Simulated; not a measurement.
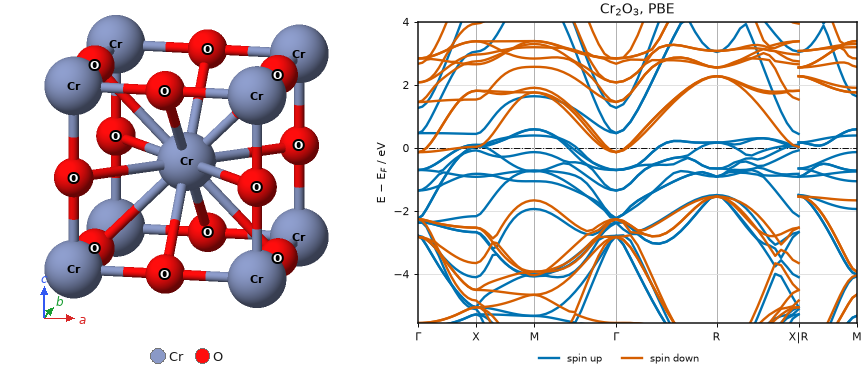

Band structure, beside the structure. Energies are counted from the Fermi level.

Calculation on Cr2O3, space group Pm-3m, 5 atoms in the cell.

Computed with an electronic-structure code: DFT PBE, scalar-relativistic, plane waves, PAW, spin-polarised, 10×10×10 k mesh.

**Is there a gap at the Fermi level?**

A metal: bands cross the Fermi level along this path.

**Which levels at M lie nearest to the Fermi level?**

At M the nearest levels lie 0.14 eV below and 0.39 eV above the Fermi level.

The structure is an invented one, so it need not be a known or stable phase.

The run behind this (5 atoms in its input, 2 SCF iterations) took 62 s of wall time on one thread of Arm Neoverse V1, with a peak memory of 0.43 GiB. The host was shared, so the time is rough. The program was a development build.
